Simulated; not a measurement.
# Al2H2 (singlet): the correlation ladder at distance Al1–H3 = 1.962 Å, 6-31G

Aim: climb from Hartree-Fock through coupled cluster and multireference methods for Al2H2 (singlet) at one geometry and basis, and see what each rung misses.

Method: 6-31G, core rule «outside noble gas», up to 10 orbitals frozen; program: unnamed code, Gaussian basis.

Plan: UHF; CCSD(T) on RHF; CCSD(T) on UHF; BCCD(T) on RHF; CISD; CCSDT(Q) on RHF; CCSDT(Q) on UHF; CCSDTQ on RHF; CASSCF and MRCISD+Q, 2 electrons in 2 orbitals; CASSCF and NEVPT2, 2 electrons in 2 orbitals; CASSCF and MRCISD+Q, 8 electrons in 10 orbitals; CASSCF and NEVPT2, 8 electrons in 10 orbitals; Full CI.

20 further runs of the same task are left out: 13 that didn't finish, 7 set aside as unsound or not needed.

**1. The system**

The geometry derives from a PBE0/def2-TZVP stationary point (not a proven minimum). One bond is set to the value named and the two fragments are kept rigid.

4 atoms, charge 0, spin multiplicity 1.

Atoms are counted from 1 here; the program's logs count them from 0.

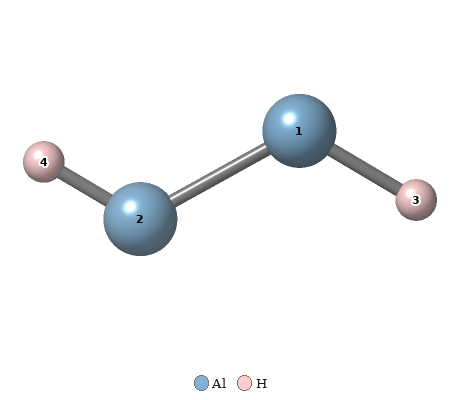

The structure; aluminium light blue, hydrogen pink; atoms are numbered from 1 in the order of the file.

In the tables R marks a restricted determinant and U an unrestricted one; 'valence' is the active space of 8 electrons in 10 orbitals; 'pair' is the active space of 2 electrons in 2 orbitals; energies count from the table's Hartree-Fock row.

**2. UHF**

in.yaml

```yaml
crystal:
  periodic: [false, false, false]
  atoms:
    - {symbol: Al, position_ang: [0.000000, -0.158394, 1.304718]}
    - {symbol: Al, position_ang: [0.000000, 0.148614, -1.312060]}
    - {symbol: H, position_ang: [0.000000, 1.410582, 2.482750]}
    - {symbol: H, position_ang: [0.000000, -1.148788, -2.286187]}
basis:
  gaussian: {orbitals: 6-31G}
magnetization: {spin_polarized: true, initial_magnetization: 0}
hamiltonian: {xc: hf}
output: {orbitals: {seedname: orbitals}}
```

Launch:

```console
dft run in.yaml --threads 1 --pin off --events-out ev --progress --plain --max-ram 2393MiB
```

Log:

```text
Functional definition: HF
  name "HF"
  cite "Fock, Z. Phys. 61, 126 (1930) doi:10.1007/BF01340294"
  parent pbe
  exchange = exact_x
  correlation = 0
340 factors; integrals over basis functions are off by at most 1.5e-4 eV
mean field evaluation 1: about -13192.6904 eV, gradient 5.8e0 eV
mean field evaluation 2: about -13192.6921 eV, gradient 5.8e0 eV
mean field evaluation 4: about -13193.2873 eV, gradient 5.1e-1 eV
mean field evaluation 8: about -13193.2953 eV, gradient 6.8e-4 eV
mean field evaluation 16: about -13193.5608 eV, gradient 1.7e-1 eV
mean field evaluation 32: about -13193.4133 eV, gradient 8.8e-1 eV
mean field evaluation 64: about -13193.0877 eV, gradient 2.1e0 eV
mean field -13193.56355246 eV, -484.8545176342 hartree, gradient 2.4e-5 eV, S^2 0.647694; 4 other end points of the search recorded, 0 dependent functions left out
reference -13193.56355246 eV, -484.8545176342 hartree; 14, 14 occupied and 16, 16 virtual orbitals, 340 factors
Total energy: -13193.56355246 eV, -484.8545176342 hartree
```

Run time: 0.42 s. Hardware: 1 thread of Arm Neoverse V1, shared host.

From the report: ⟨S²⟩ of the determinant 0.648 (pure singlet: 0.00). The determinant is far from a pure spin state, so its energy mixes those of several spin states (harmless only where they are near-degenerate, as at dissociation).

The unrestricted solution breaks the spin symmetry, so the restricted determinant is unstable here.

**3. CCSD(T) on RHF**

in.yaml: that of step 2 with these lines changed.

```diff
@@ -9,4 +9,3 @@
   gaussian: {orbitals: 6-31G}
-magnetization: {spin_polarized: true, initial_magnetization: 0}
-hamiltonian: {xc: hf}
-output: {orbitals: {seedname: orbitals}}
+magnetization: {spin_polarized: false}
+correlation: {method: ccsd_t, electrons: outside_noble_gas}
```

Launched as before.

Log, cut to the lines that bear on the results:

```text
Functional definition: HF
  name "HF"
  cite "Fock, Z. Phys. 61, 126 (1930) doi:10.1007/BF01340294"
  parent pbe
[...]
340 factors; integrals over basis functions are off by at most 1.5e-4 eV
[...]
mean field -13193.29525378 eV, -484.8446578397 hartree, gradient 2.1e-6 eV, S^2 0.000000; 1 other end points of the search recorded, 0 dependent functions left out; unrestricted orbitals would lower it
determinant -13193.29525378 eV, -484.8446578397 hartree, with singles and doubles -13196.12885298 eV, -484.9487906897 hartree
determinant -13189.98469047 eV, -484.7229968819 hartree, with singles and doubles -13193.33776855 eV, -484.8462202288 hartree
10 core orbitals not correlated: weight in the atoms' cores, before any rotation towards them, 1.000 or more for the frozen orbitals, at most 0.000 for the correlated occupied ones
reference -13193.29525378 eV, -484.8446578397 hartree; 4, 4 occupied and 16, 16 virtual orbitals, 340 factors
second order -1.90410845 eV of doubles, -0.00000000 eV of singles
cycle   1  -2.83295188 eV  change    6.5e-4 eV  update   9.5e-4
[...]
cycle   7  -2.83237398 eV  change   -5.3e-6 eV  update   2.6e-6
perturbative correction -0.07355720 eV, -0.0027031771 hartree
Total energy: -13196.20118496 eV, -484.9514488408 hartree
```

Wall time 0.36 s (1 thread of Arm Neoverse V1, shared host).

From the report: correlation -2.9059 eV; T1 0.030; largest double amplitude 0.22.

**4. CCSD(T) on UHF**

in.yaml: that of step 3 with these lines changed.

```diff
@@ -9,3 +9,3 @@
   gaussian: {orbitals: 6-31G}
-magnetization: {spin_polarized: false}
+magnetization: {spin_polarized: true, initial_magnetization: 0}
 correlation: {method: ccsd_t, electrons: outside_noble_gas}
```

Launched as before.

Log, cut to the lines that bear on the results:

```text
Functional definition: HF
  name "HF"
  cite "Fock, Z. Phys. 61, 126 (1930) doi:10.1007/BF01340294"
  parent pbe
[...]
340 factors; integrals over basis functions are off by at most 1.5e-4 eV
[...]
mean field -13193.56355246 eV, -484.8545176342 hartree, gradient 2.3e-6 eV, S^2 0.647693; 15 other end points of the search recorded, 0 dependent functions left out
determinant -13193.56355246 eV, -484.8545176342 hartree, with singles and doubles -13196.07195995 eV, -484.9466999094 hartree
determinant -13192.59956683 eV, -484.8190918158 hartree, with singles and doubles -13195.16100762 eV, -484.9132230288 hartree
determinant -13191.15405457 eV, -484.7659702200 hartree, with singles and doubles -13194.59031849 eV, -484.8922505901 hartree
determinant -13190.77731872 eV, -484.7521254331 hartree, with singles and doubles -13193.21209261 eV, -484.8416017231 hartree
determinant -13190.58648756 eV, -484.7451125174 hartree, with singles and doubles -13193.23582854 eV, -484.8424740022 hartree
determinant -13190.30039750 eV, -484.7345989016 hartree, with singles and doubles -13193.37932307 eV, -484.8477473291 hartree
determinant -13190.19348067 eV, -484.7306697805 hartree, with singles and doubles -13193.28739304 eV, -484.8443689628 hartree
determinant -13193.29525378 eV, -484.8446578397 hartree, with singles and doubles -13196.12886936 eV, -484.9487912914 hartree
10 core orbitals not correlated: weight in the atoms' cores, before any rotation towards them, 1.000 or more for the frozen orbitals, at most 0.000 for the correlated occupied ones
reference -13193.56355246 eV, -484.8545176342 hartree; 4, 4 occupied and 16, 16 virtual orbitals, 340 factors
second order -1.50886051 eV of doubles, -0.00000000 eV of singles
cycle   1  -2.50647376 eV  change    1.9e-3 eV  update   7.6e-3
[...]
cycle  12  -2.52669700 eV  change   -2.8e-6 eV  update   6.0e-6
perturbative correction -0.08949987 eV, -0.0032890595 hartree
Total energy: -13196.17974932 eV, -484.9506610958 hartree
```

Wall time 2 s (1 thread of Arm Neoverse V1, shared host).

From the report: ⟨S²⟩ of the determinant 0.648 (pure singlet: 0.00); correlation -2.6162 eV; T1 0.102; largest double amplitude 0.26. The determinant is far from a pure spin state, so its energy mixes those of several spin states (harmless only where they are near-degenerate, as at dissociation).

**5. BCCD(T) on RHF**

in.yaml: that of step 4 with these lines changed.

```diff
@@ -9,3 +9,3 @@
   gaussian: {orbitals: 6-31G}
-magnetization: {spin_polarized: true, initial_magnetization: 0}
-correlation: {method: ccsd_t, electrons: outside_noble_gas}
+magnetization: {spin_polarized: false}
+correlation: {method: bccd_t, electrons: outside_noble_gas}
```

Launched as before.

Log, cut to the lines that bear on the results:

```text
Functional definition: HF
  name "HF"
  cite "Fock, Z. Phys. 61, 126 (1930) doi:10.1007/BF01340294"
  parent pbe
[...]
340 factors; integrals over basis functions are off by at most 1.5e-4 eV
[...]
mean field -13193.29525378 eV, -484.8446578397 hartree, gradient 2.1e-6 eV, S^2 0.000000; 1 other end points of the search recorded, 0 dependent functions left out; unrestricted orbitals would lower it
determinant -13193.29525378 eV, -484.8446578397 hartree, with singles and doubles -13196.12885298 eV, -484.9487906897 hartree
determinant -13189.98469047 eV, -484.7229968819 hartree, with singles and doubles -13193.33776855 eV, -484.8462202288 hartree
10 core orbitals not correlated: weight in the atoms' cores, before any rotation towards them, 1.000 or more for the frozen orbitals, at most 0.000 for the correlated occupied ones
reference -13193.29525378 eV, -484.8446578397 hartree; 4, 4 occupied and 16, 16 virtual orbitals, 340 factors
second order -1.90410845 eV of doubles, -0.00000000 eV of singles
cycle   1  -2.82820840 eV  change    5.4e-3 eV  update   8.3e-3
[...]
cycle   9  -2.82162844 eV  change    2.2e-6 eV  update   4.3e-6
perturbative correction -0.08209833 eV, -0.0030170581 hartree
Total energy: -13196.19898055 eV, -484.9513678305 hartree
```

Run time: 0.42 s. Hardware: 1 thread of Arm Neoverse V1, shared host.

From the report: correlation -2.9037 eV; largest double amplitude 0.22.

**6. CISD**

in.yaml: that of step 5 with these lines changed.

```diff
@@ -9,3 +9,2 @@
   gaussian: {orbitals: 6-31G}
-magnetization: {spin_polarized: false}
-correlation: {method: bccd_t, electrons: outside_noble_gas}
+correlation: {active_space: {ras: {orbitals: [4, 0, 16], electrons: 8, max_holes: 2, max_particles: 2}, fixed_orbitals: true}}
```

The command is unchanged.

Log:

```text
Functional definition: HF
  name "HF"
  cite "Fock, Z. Phys. 61, 126 (1930) doi:10.1007/BF01340294"
  parent pbe
  exchange = exact_x
  correlation = 0
340 factors; integrals over basis functions are off by at most 1.5e-4 eV
mean field evaluation 1: about -13192.6904 eV, gradient 8.2e0 eV
mean field evaluation 2: about -13192.6921 eV, gradient 8.2e0 eV
mean field evaluation 4: about -13193.2873 eV, gradient 7.2e-1 eV
mean field evaluation 8: about -13193.2953 eV, gradient 8.9e-4 eV
mean field -13193.29525378 eV, -484.8446578397 hartree, gradient 2.1e-6 eV, S^2 0.000000; 0 other end points of the search recorded, 0 dependent functions left out
reference -13193.29525378 eV, -484.8446578397 hartree; 14, 14 occupied and 16, 16 virtual orbitals, 340 factors
state -13195.90255570 eV, -484.9404744180 hartree
Total energy: -13195.90255570 eV, -484.9404744180 hartree
```

It took 0.42 s on 1 thread of Arm Neoverse V1, shared host.

From the report: 3,521 determinants.

**7. CCSDT(Q) on RHF**

in.yaml: that of step 6 with these lines changed.

```diff
@@ -9,2 +9,3 @@
   gaussian: {orbitals: 6-31G}
-correlation: {active_space: {ras: {orbitals: [4, 0, 16], electrons: 8, max_holes: 2, max_particles: 2}, fixed_orbitals: true}}
+magnetization: {spin_polarized: false}
+correlation: {method: ccsdt_q, electrons: outside_noble_gas}
```

Same command.

Log, cut to the lines that bear on the results:

```text
Functional definition: HF
  name "HF"
  cite "Fock, Z. Phys. 61, 126 (1930) doi:10.1007/BF01340294"
  parent pbe
[...]
613 factors; integrals over basis functions are off by at most 1.9e-7 eV
[...]
mean field -13193.29529902 eV, -484.8446595021 hartree, gradient 2.3e-6 eV, S^2 0.000000; 1 other end points of the search recorded, 0 dependent functions left out; unrestricted orbitals would lower it
determinant -13193.29529902 eV, -484.8446595021 hartree, with singles and doubles -13196.12890359 eV, -484.9487925495 hartree
determinant -13189.98476285 eV, -484.7229995418 hartree, with singles and doubles -13193.33783515 eV, -484.8462226763 hartree
10 core orbitals not correlated: weight in the atoms' cores, before any rotation towards them, 1.000 or more for the frozen orbitals, at most 0.000 for the correlated occupied ones
reference -13193.29529902 eV, -484.8446595021 hartree; 4, 4 occupied and 16, 16 virtual orbitals, 613 factors
second order -1.90414548 eV of doubles, -0.00000000 eV of singles
cycle   1  -2.43683487 eV  change   -5.3e-1 eV  update   1.0e-1
[...]
cycle  19  -2.93567686 eV  change   -4.1e-7 eV  update   2.4e-7
perturbative correction -0.00676251 eV, -0.0002485178 hartree
Total energy: -13196.23773839 eV, -484.9527921546 hartree
```

Run time: 0.96 s. Hardware: 1 thread of Arm Neoverse V1, shared host.

From the report: correlation -2.9424 eV; T1 0.031; largest double amplitude 0.25.

**8. CCSDT(Q) on UHF**

in.yaml: that of step 7 with these lines changed.

```diff
@@ -9,3 +9,3 @@
   gaussian: {orbitals: 6-31G}
-magnetization: {spin_polarized: false}
+magnetization: {spin_polarized: true, initial_magnetization: 0}
 correlation: {method: ccsdt_q, electrons: outside_noble_gas}
```

The command is unchanged.

Log, cut to the lines that bear on the results:

```text
Functional definition: HF
  name "HF"
  cite "Fock, Z. Phys. 61, 126 (1930) doi:10.1007/BF01340294"
  parent pbe
[...]
613 factors; integrals over basis functions are off by at most 1.9e-7 eV
[...]
mean field -13193.56360486 eV, -484.8545195600 hartree, gradient 2.5e-6 eV, S^2 0.647696; 15 other end points of the search recorded, 0 dependent functions left out
determinant -13193.56360486 eV, -484.8545195600 hartree, with singles and doubles -13196.07200996 eV, -484.9467017471 hartree
determinant -13192.59964756 eV, -484.8190947825 hartree, with singles and doubles -13195.16107859 eV, -484.9132256369 hartree
determinant -13191.15409861 eV, -484.7659718384 hartree, with singles and doubles -13194.59007481 eV, -484.8922416347 hartree
determinant -13190.77742024 eV, -484.7521291637 hartree, with singles and doubles -13193.21218448 eV, -484.8416050993 hartree
determinant -13190.58659020 eV, -484.7451162893 hartree, with singles and doubles -13193.23590188 eV, -484.8424766975 hartree
determinant -13190.30048121 eV, -484.7346019778 hartree, with singles and doubles -13193.37939982 eV, -484.8477501498 hartree
determinant -13190.19351963 eV, -484.7306712122 hartree, with singles and doubles -13193.28743867 eV, -484.8443706398 hartree
determinant -13193.29529902 eV, -484.8446595021 hartree, with singles and doubles -13196.12892220 eV, -484.9487932336 hartree
10 core orbitals not correlated: weight in the atoms' cores, before any rotation towards them, 1.000 or more for the frozen orbitals, at most 0.000 for the correlated occupied ones
reference -13193.56360486 eV, -484.8545195600 hartree; 4, 4 occupied and 16, 16 virtual orbitals, 613 factors
second order -1.50888223 eV of doubles, -0.00000000 eV of singles
cycle   1  -1.96253687 eV  change   -4.5e-1 eV  update   8.8e-2
[...]
cycle  22  -2.66518210 eV  change   -2.5e-7 eV  update   5.4e-7
perturbative correction -0.00890824 eV, -0.0003273716 hartree
Total energy: -13196.23769519 eV, -484.9527905672 hartree
```

Run time: 4.5 s. Hardware: 1 thread of Arm Neoverse V1, shared host.

From the report: ⟨S²⟩ of the determinant 0.648 (pure singlet: 0.00); correlation -2.6741 eV; T1 0.120; largest double amplitude 0.31. The determinant is far from a pure spin state, so its energy mixes those of several spin states (harmless only where they are near-degenerate, as at dissociation).

**9. CCSDTQ on RHF**

in.yaml: that of step 8 with these lines changed.

```diff
@@ -9,3 +9,3 @@
   gaussian: {orbitals: 6-31G}
-magnetization: {spin_polarized: true, initial_magnetization: 0}
-correlation: {method: ccsdt_q, electrons: outside_noble_gas}
+magnetization: {spin_polarized: false}
+correlation: {method: ccsdtq, electrons: outside_noble_gas}
```

The command is unchanged.

Log, cut to the lines that bear on the results:

```text
Functional definition: HF
  name "HF"
  cite "Fock, Z. Phys. 61, 126 (1930) doi:10.1007/BF01340294"
  parent pbe
[...]
613 factors; integrals over basis functions are off by at most 1.9e-7 eV
[...]
mean field -13193.29529902 eV, -484.8446595021 hartree, gradient 2.3e-6 eV, S^2 0.000000; 1 other end points of the search recorded, 0 dependent functions left out; unrestricted orbitals would lower it
determinant -13193.29529902 eV, -484.8446595021 hartree, with singles and doubles -13196.12890359 eV, -484.9487925495 hartree
determinant -13189.98476285 eV, -484.7229995418 hartree, with singles and doubles -13193.33783515 eV, -484.8462226763 hartree
10 core orbitals not correlated: weight in the atoms' cores, before any rotation towards them, 1.000 or more for the frozen orbitals, at most 0.000 for the correlated occupied ones
reference -13193.29529902 eV, -484.8446595021 hartree; 4, 4 occupied and 16, 16 virtual orbitals, 613 factors
second order -1.90414548 eV of doubles, -0.00000000 eV of singles
cycle   1  -2.43683478 eV  change   -5.3e-1 eV  update   1.0e-1
[...]
cycle  20  -2.94406920 eV  change   -6.5e-7 eV  update   4.4e-7
Total energy: -13196.23936822 eV, -484.9528520498 hartree
```

Run time: 9 s. Hardware: 1 thread of Arm Neoverse V1, shared host.

From the report: correlation -2.9441 eV; T1 0.031; largest double amplitude 0.25.

**10. CASSCF and MRCISD+Q, 2 electrons in 2 orbitals**

in.yaml: that of step 9 with these lines changed.

```diff
@@ -9,3 +9,2 @@
   gaussian: {orbitals: 6-31G}
-magnetization: {spin_polarized: false}
-correlation: {method: ccsdtq, electrons: outside_noble_gas}
+correlation: {method: fic_mrcisd_q, electrons: outside_noble_gas, active_space: {window: {electrons: 2, orbitals: 2}}}
```

Same command.

Log, cut to the lines that bear on the results:

```text
Functional definition: HF
  name "HF"
  cite "Fock, Z. Phys. 61, 126 (1930) doi:10.1007/BF01340294"
  parent pbe
[...]
340 factors; integrals over basis functions are off by at most 1.5e-4 eV
[...]
mean field -13193.29525378 eV, -484.8446578397 hartree, gradient 2.1e-6 eV, S^2 0.000000; 0 other end points of the search recorded, 0 dependent functions left out; unrestricted orbitals would lower it
reference -13193.29525378 eV, -484.8446578397 hartree; 14, 14 occupied and 16, 16 virtual orbitals, 340 factors
state -13193.96001767 eV, -484.8690874620 hartree
contracted CI cycle   1: correlation 0.00000000 eV, 0.0000000000 hartree, residual 7.97e0 eV
contracted CI cycle   2: correlation -1.96204710 eV, -0.0721039009 hartree, residual 1.56e0 eV
contracted CI cycle   3: correlation -2.06661998 eV, -0.0759468836 hartree, residual 5.18e-1 eV
contracted CI cycle   4: correlation -2.07639191 eV, -0.0763059952 hartree, residual 1.74e-1 eV
contracted CI cycle   5: correlation -2.07775555 eV, -0.0763561083 hartree, residual 7.85e-2 eV
contracted CI cycle   6: correlation -2.07805498 eV, -0.0763671119 hartree, residual 3.93e-2 eV
contracted CI cycle   7: correlation -2.07813262 eV, -0.0763699651 hartree, residual 2.06e-2 eV
contracted CI cycle   8: correlation -2.07815177 eV, -0.0763706690 hartree, residual 9.90e-3 eV
contracted CI cycle   9: correlation -2.07815568 eV, -0.0763708125 hartree, residual 4.22e-3 eV
contracted CI cycle  10: correlation -2.07815638 eV, -0.0763708383 hartree, residual 1.63e-3 eV
contracted CI cycle  11: correlation -2.07815648 eV, -0.0763708421 hartree, residual 6.58e-4 eV
state -13193.96001767 eV, -484.8690874620 hartree; corrected -13196.22761125 eV, -484.9524199892 hartree
Total energy: -13196.22761125 eV, -484.9524199892 hartree
```

It took 0.54 s on 1 thread of Arm Neoverse V1, shared host.

From the report: 4 determinants; active occupations 1.80, 0.20.

**11. CASSCF and NEVPT2, 2 electrons in 2 orbitals**

in.yaml: that of step 10 with these lines changed.

```diff
@@ -9,2 +9,2 @@
   gaussian: {orbitals: 6-31G}
-correlation: {method: fic_mrcisd_q, electrons: outside_noble_gas, active_space: {window: {electrons: 2, orbitals: 2}}}
+correlation: {method: sc_nevpt2, electrons: outside_noble_gas, active_space: {window: {electrons: 2, orbitals: 2}}}
```

Launched as before.

Log:

```text
Functional definition: HF
  name "HF"
  cite "Fock, Z. Phys. 61, 126 (1930) doi:10.1007/BF01340294"
  parent pbe
  exchange = exact_x
  correlation = 0
340 factors; integrals over basis functions are off by at most 1.5e-4 eV
mean field evaluation 1: about -13192.6904 eV, gradient 8.2e0 eV
mean field evaluation 2: about -13192.6921 eV, gradient 8.2e0 eV
mean field evaluation 4: about -13193.2873 eV, gradient 7.2e-1 eV
mean field evaluation 8: about -13193.2953 eV, gradient 8.9e-4 eV
mean field -13193.29525378 eV, -484.8446578397 hartree, gradient 2.1e-6 eV, S^2 0.000000; 0 other end points of the search recorded, 0 dependent functions left out; unrestricted orbitals would lower it
reference -13193.29525378 eV, -484.8446578397 hartree; 14, 14 occupied and 16, 16 virtual orbitals, 340 factors
state -13193.96001767 eV, -484.8690874620 hartree
state -13193.96001767 eV, -484.8690874620 hartree; corrected -13195.44376188 eV, -484.9236140561 hartree
Total energy: -13195.44376188 eV, -484.9236140561 hartree
```

Wall time 0.45 s (1 thread of Arm Neoverse V1, shared host).

From the report: 4 determinants; active occupations 1.80, 0.20.

(Continued in part 2 of 2.)
